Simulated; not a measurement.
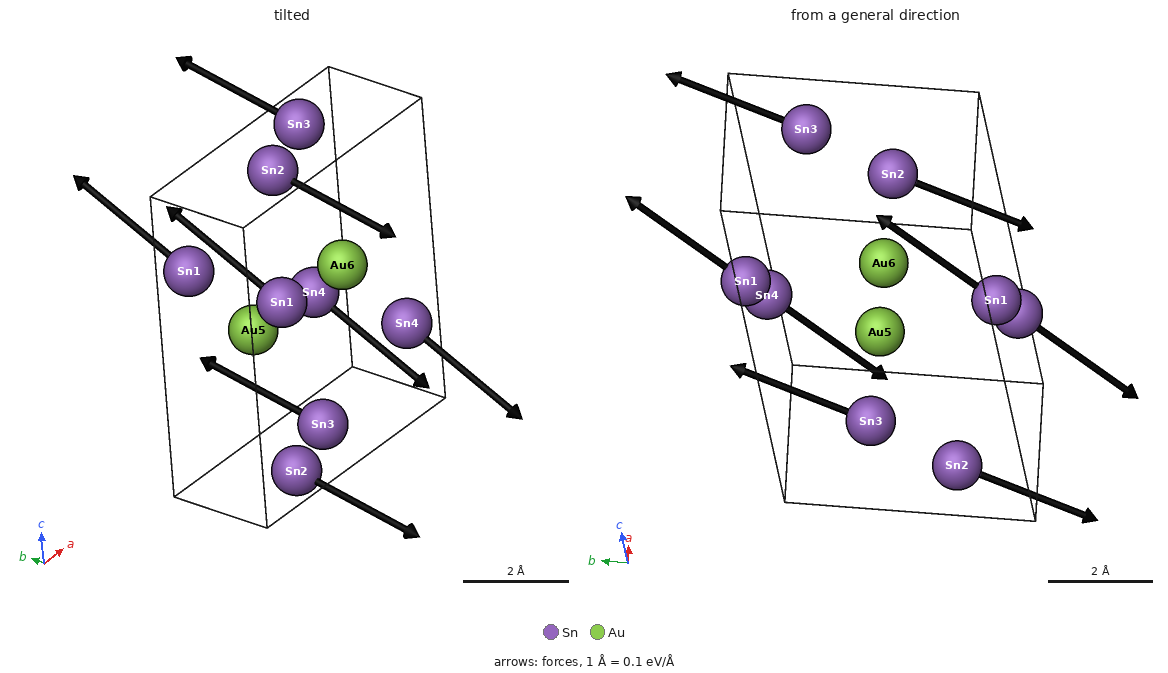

View slightly off an axis and from a general direction, drawn as a spheres-only model. The parallelepiped is the cell (the run's own, in a reduced setting). The arrows are the computed forces on the atoms.

System: Sn2Au. The numbers come from DFT PBE, scalar-relativistic, plane waves, PAW, using plane-wave cutoff 420 eV, k-points about 0.18 Å⁻¹ apart, Gaussian smearing of 0.1 eV, no spin polarisation.

**Are the atoms in equilibrium?**

No. The atoms still feel forces of up to about 0.25 eV/Å, far above a usual threshold of 0.01 to 0.03 eV/Å.

**Where is the maximum force, and how large is it?**

All Sn atoms, about 0.25 eV/Å.

Starting structure: a structure listed in the Materials Project, with elements exchanged, so it need not be a known form of the compound. The cell was then strained or its atoms displaced on purpose. It was run through an electronic-structure code as a DFT input.

The PBE single point behind this (6 atoms in its input) needed 50 s on one thread (processor not recorded). The program was a development build.
